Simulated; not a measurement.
# Relaxation around Lu on the Si site in Si₃N₄

Lu on the Si site in Si₃N₄, a crystal with space group P6₃/m: neutral, in a supercell of 126 atoms whose total spin moment was set to 1 μB. The atoms were relaxed with PBEsol.

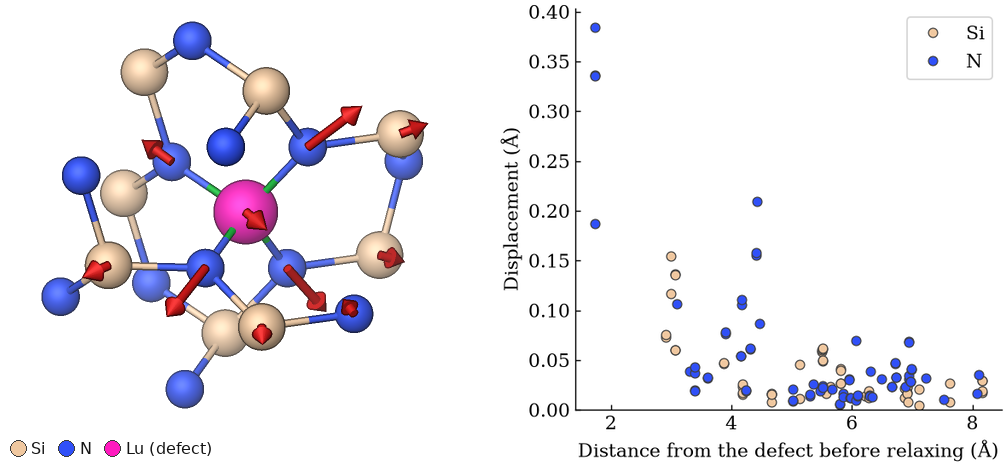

Left: the surroundings of the defect before relaxing, with arrows 4 times as long as the displacements. Right: how far each other atom moves.

The nearest neighbours of the Lu atom are four N. Their distance from it grows from 1.74 to 2.05 Å on average. Lu itself leaves the site's centre by 0.15 Å. The largest displacement of another atom is 0.38 Å; beyond 4.4 Å, half the shortest distance between a defect and its periodic image, no atom moves by more than 0.21 Å.

Measured cost: 8.1 min on 4 threads of Intel Xeon Platinum 8259CL at 2.50GHz (Skylake/Cascade Lake), shared host (relaxation of atoms, PBEsol, spin-polarised, LuSi53N72, 126 atoms, k-mesh 1×1×1, cutoff 420 eV).
